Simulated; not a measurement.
Single-point calculation, with input and output: NbPd2

The run: single-point calculation of NbPd2 (3 atoms in the cell). Method and program: DFT, PBE, plane waves, PAW, no spin polarisation.

The structure derives from a Materials Project entry.

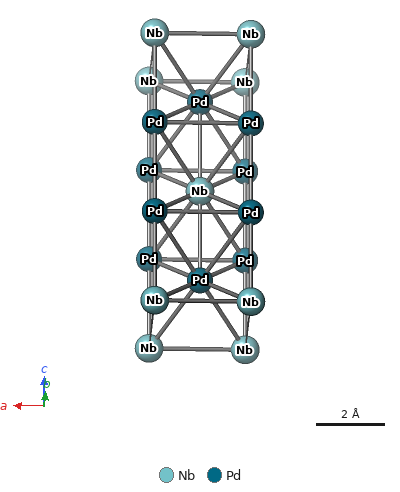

Figure 1. The structure (ball-and-stick view of the cell 2 times as large as that of the calculation, set on its symmetry axes, seen at an oblique angle).

## Summary

- outcome: converged
- space group (tolerance 0.01 Å): Immm (71)
- electrons treated: 49
- free energy: −18498.8533 eV
- Fermi energy: 19.737 eV
- pressure: 1.18 GPa
- largest force (length of the vector): 0.061 eV/Å
- hardware: 1 thread of AMD EPYC (Zen 5), 16 GiB of memory available, shared host
- wall time: 5.3 s
- peak memory: 0.59 GiB

Settings chosen away from the usual ones: scf.occupations.method = "methfessel_paxton", scf.occupations.width = 0.05, hamiltonian.xc = "pbe", basis.ecutwfc = "22.0 Ry". These settings are looser than, or depart from, a standard set-up, so the numbers are not reference values for this system. Warnings of the run: the cutoff is below the recommended one; the field gradients leave out spin–orbit coupling.

## The input
```yaml
crystal:
  lattice:
    - [-1.417614195, 1.972290155, 4.22046575]
    - [1.417614195, -1.972290155, 4.22046575]
    - [1.417614195, 1.972290155, -4.22046575]
  atoms:
    - { symbol: Nb, position: [0.0, 0.0, 0.0] }
    - { symbol: Pd, position: [0.66657627, 0.66657627, 0.0] }
    - { symbol: Pd, position: [0.33342373, 0.33342373, 0.0] }
kpoints:
  mp_grid: { grid: [13, 13, 13] }
scf:
  occupations: { method: methfessel_paxton, width: 0.05 }
hamiltonian:
  xc: pbe
  pseudopotentials: { kind: paw }
output:
  forces: true
  stress: true
  eigenvalues: true
  efg: { contact_densities: true }
  populations: true
basis:
  ecutwfc: "22.0 Ry"
```

Launched with:
```bash
dft run input.yaml --threads 1 --pin off --max-ram 3072MiB --backend cpu --events-out ev --progress --plain --runs-dir out
```

## Output
```
Warning: basis.ecutwfc = 299.325248705868 eV is below the records' recommended 420 eV, and the density's cutoff is lower with it unless basis.ecutrho_ratio is high enough to keep the records' density cutoff: compare with a run at a higher cutoff
basis.fft_grid_basis auto: the FFT boxes are laid along the combinations [[1, 0, 1], [0, 1, 1], [0, 0, 1]] of the cell's own vectors, 3.945, 2.835 and 4.869 Å long. The dense box has 24×16×30 points. Along the cell's own vectors, as sized, it would have 30×30×30, 2.34 times as many. Of the 8 symmetry operations that the crystal satisfies within crystal.symmetry.tolerance (time reversal apart; of a slab, those that keep its plane) the dense box along the cell's own vectors carries 8, and the one as laid loses 6 of those. basis.fft_grid_basis: typed keeps the cell's own vectors: state it where this run's energies or levels are differenced outside the engine with another run's, or held beside a run that keeps those vectors.
Nb, Pd: output.efg is read without spin–orbit coupling, which moves field gradients at and beside such atoms by some per cent and up to a factor of two; PAW files take it under magnetization.noncollinear and magnetization.spin_orbit
Engine: dft, x86_64-unknown-linux-gnu
Pseudopotentials: kind: paw
Pseudopotential: Nb, paw, valence charge 13, recommended cutoff 420 eV (normal), Nb.paw
Pseudopotential: Pd, paw, valence charge 18, recommended cutoff 420 eV (normal), Pd.paw
Functional definition: PBE
  parameter kappa = 0.804
  parameter beta = 0.06672455060314922
  exchange = pbe_x(kappa = kappa, mu = beta*pi^2/3)
  correlation = pbe_c(beta = beta)
Crystal: 3 atoms, lattice volume = 47.201 Å³
Basis set: ecut = 299.325248705868 eV, 541 PW (Γ), FFT grids on a1+a3, a2+a3, a3, exchange–correlation on 48×32×60 points (8 copies of the dense FFT grid, shifted against one another)
Bands: 30, of which v1, the nominal top of the filled ones, is band 25 counted from 1 (24 counted from 0)
Symmetry: 8 space group operations
Space group: Immm (ITA 71), of the structure as read, at distance tolerance 3.6e-5 Å
k-points: 343 of 2197
Non-local potential: Nb, projectors of the file, l = 0: 3, l = 1: 2, l = 2: 2, l = 3: 1
Non-local potential: Pd, projectors of the file, l = 0: 2, l = 1: 2, l = 2: 2, l = 3: 1
PAW form: soft (Blöchl's): semilocal exchange-correlation on the pseudo side does not see the compensation charge
PAW one-centre angular grid: Nb, 590 points (default); XC on 64 Gauss nodes
PAW one-centre angular grid: Pd, 590 points (default); XC on 64 Gauss nodes
Initial density: superposition of atomic densities (neutral atoms: chi_scale 0, normalization atom), corrected by the library's trained network
Initial wavefunctions: pseudopotential atomic-orbital guess
Functional: x = pbe(κ = 0.804, μ = 0.2195149727645171), c = pbe(β = 0.06672455060314922)
SCF iter   1: F=—  HF=-18498.855960 eV  |F-HF|=—  |Δ(HF+E_count)|=         —  Δρ=1.04e-2  dr2=2.69e-2  ethr=1.77e-3  ⟨swp⟩=5.6  Hψ=38918  notcnv=0
preconditioner: auto → Kerker (q_TF=auto, 2.745 Å⁻¹)  [metal: Δε(μ)=0.003 eV  Ē_g=5.932 eV  σ=0.050 eV  W_gap=0.05  n_scr=18 (ndim 8)  ℏωp=27.0 eV  f_vac=0.000  D(μ)=1.54/eV (n_scr^D=10)]
SCF iter   2: F=—  HF=-18498.853210 eV  |F-HF|=—  |Δ(HF+E_count)|=   2.75e-3  S|Δr|=    0.00e0  Δρ=4.57e-3  dr2=4.21e-3  ethr=5.49e-5  ⟨swp⟩=2.2  Hψ=19187  notcnv=0  defer=33
SCF iter   3: F=—  HF=-18498.853392 eV  |F-HF|=—  |Δ(HF+E_count)|=   1.82e-4  S|Δr|=    0.00e0  Δρ=1.25e-3  dr2=5.60e-4  ethr=8.60e-6  ⟨swp⟩=2.3  Hψ=18330  notcnv=0  defer=33
SCF iter   4: F=—  HF=-18498.853324 eV  |F-HF|=—  |Δ(HF+E_count)|=   6.86e-5  S|Δr|=    0.00e0  Δρ=1.99e-4  dr2=3.47e-5  ethr=1.14e-6  ⟨swp⟩=2.0  Hψ=14059  notcnv=0  defer=33
SCF iter   5: F=—  HF=-18498.853293 eV  |F-HF|=—  |Δ(HF+E_count)|=   3.05e-5  S|Δr|=    0.00e0  Δρ=3.51e-5  dr2=7.80e-7  ethr=7.07e-8  ⟨swp⟩=2.4  Hψ=13597  notcnv=0  defer=33
SCF iter   6: F=-18498.853293 eV  HF=-18498.853293 eV  |F-HF|=1.26e-8  |Δ(HF+E_count)|=   8.45e-8  S|Δr|=    0.00e0  Δρ=8.92e-6  dr2=3.72e-8  ethr=2.04e-10  ⟨swp⟩=6.5  Hψ=38635  notcnv=0
SCF 1 converged in 6 iterations: F = -18498.853293 eV  dr2 = 3.72e-8
  greatest PAW one-centre occupation: 0.999 electrons in one spin orbital (limit 2), on the Pd atom at site 2 (counted from 0), in its partial waves of l = 1
```

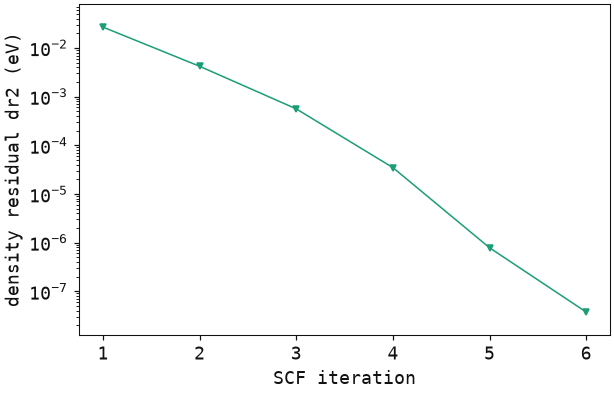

Figure 2. Convergence of the self-consistent field: density residual dr2 against the SCF iteration. The residual falls at every step.

```
SCF converged after 6 iterations
Stability not checked: this state was not tested for a lower state beside it, because cold or Methfessel-Paxton smearing, or corrected tetrahedra, fill the levels in a way that the test cannot read (fill_not_monotonic; see scf.lower_state_search)
Free energy (F): -18498.853293 eV
Harris-Foulkes:  -18498.853293 eV  (|F-HF|=1.26e-8)
Internal energy: -18498.853346 eV  (E = F + TS)
E sigma→0 (E₀):  -18498.853306 eV
Entropy (-TS):   0.000053 eV (0.018 meV/atom)
Fermi energy:    19.737051 eV
--- Per-component energies (eV) ---
  E_band       = -352.980451
  E_kinetic    = 1428.018738
  E_local      = -4431.684574  (includes V_loc(G=0)·N_el)
  E_nonlocal   = 544.498640
  E_hartree    = 1755.364505
  E_xc         = -515.762839
  E_vxc        = -639.989624  (∫ρ·V_xc dr)
  E_paw        = -10571.236232  (= ΣΔE_a)
  E_vpaw       = -764.554202  (= ΣTr[D̂ρ^β])
  E_aug_tail   = 0.003036  (compensation charges beyond the density's cutoff)
  E_ewald      = -6708.054620
  E_smearing   = 0.000053  (= −TS)
  E_closure    = -0.000000  (closes the sum)
  Σ components = -18498.853293   (vs F -18498.853293, Δ=0.00e0)
--- Forces (eV/Å), atoms counted from 1 ---
  atom   1  Nb     0.00000000     0.00000000     0.00000000
  atom   2  Pd     0.00000000     0.00000000    -0.06075636
  atom   3  Pd     0.00000000     0.00000000     0.06075636
  max |Σ_I F_I| component: 1.39e-17 eV/Å
--- Stress (GPa, compression-positive) ---
        1.229570       0.000000       0.000000
        0.000000       1.228576       0.000000
        0.000000       0.000000       1.082040
  P = ⅓ Tr σ = 1.1801 GPa (11.801 kbar)
--- PAW observables at the nuclei: V_zz in 10²¹ V/m², potentials from the cell's mean, atoms counted from 1 ---
  atom   1  Nb V_zz =    -3.348566   η = 0.8254   by run symmetry: allowed
            electrostatic potential = -6145.433615 V   contact ρ = 540922.015895 e/Å³
  atom   2  Pd V_zz =    +3.735135   η = 0.5894   by run symmetry: allowed
            electrostatic potential = -7254.743601 V   contact ρ = 865675.141196 e/Å³
  atom   3  Pd V_zz =    +3.735135   η = 0.5894   by run symmetry: allowed
            electrostatic potential = -7254.743601 V   contact ρ = 865675.141196 e/Å³
--- Band table (eV; the first three rows and the last of 343) ---
  k-point 0: bands = ["-65.0564", "-65.0222", "-35.5018", "-30.8544", "-30.8311", "-30.7085", "-30.6844", "-30.6168", "-30.5601", "-11.6028", "-11.5393", "-10.9847", "12.4547", "14.9953", "15.5676", "15.7955", "16.0156", "16.3655", "16.6361", "16.6395", "17.6473", "17.7266", "17.8514", "18.4196", "18.9167", "19.5161", "21.9923", "22.8074", "24.8631", "27.5611"]
  k-point 1: bands = ["-65.0549", "-65.0223", "-35.4956", "-30.8492", "-30.8312", "-30.7095", "-30.6862", "-30.6225", "-30.5714", "-11.5959", "-11.5352", "-11.0437", "12.6730", "15.0888", "15.6542", "15.7838", "15.9111", "16.3709", "16.4789", "16.7030", "17.5702", "17.6046", "17.9938", "18.0965", "19.4654", "19.5833", "21.7502", "22.6739", "25.2658", "27.5601"]
  k-point 2: bands = ["-65.0508", "-65.0227", "-35.4780", "-30.8394", "-30.8306", "-30.7136", "-30.6927", "-30.6352", "-30.5984", "-11.5769", "-11.5239", "-11.2035", "13.2691", "15.3328", "15.6108", "15.6971", "15.8278", "16.3685", "16.4390", "16.6437", "17.2319", "17.5470", "17.9304", "18.5888", "19.8040", "19.9338", "21.2755", "22.2568", "26.1576", "27.5180"]
  k-point 342: bands = ["-65.0486", "-65.0289", "-35.4992", "-30.8597", "-30.7658", "-30.7454", "-30.6988", "-30.6338", "-30.5618", "-11.6084", "-11.5296", "-11.0424", "14.1700", "14.5709", "14.6024", "14.9759", "15.6650", "16.2689", "16.6886", "17.1885", "17.2954", "17.9448", "18.0619", "18.7376", "18.9593", "21.7280", "21.8049", "22.0958", "22.4260", "24.2500"]
--- Löwdin populations: 3 sites ---
  site symbol       q [e]
     0     Nb     13.7360
     1     Pd     17.2251
     2     Pd     17.2251
  spilling = 0.016607 (of n_electrons = 49.000000)
```

## File populations.tsv
```
# site	symbol	l	j	q
# orbitals = lowdin
# n_electrons = 49.000000
# spilling = 0.016607
0	Nb	0_4S	-	1.962525
0	Nb	0_5S	-	1.270041
0	Nb	1_4P	-	5.989959
0	Nb	2_4D	-	4.513476
1	Pd	0_4S	-	1.994432
1	Pd	1_4P	-	5.993467
1	Pd	2_4D	-	9.237219
2	Pd	0_4S	-	1.994432
2	Pd	1_4P	-	5.993467
2	Pd	2_4D	-	9.237219
```
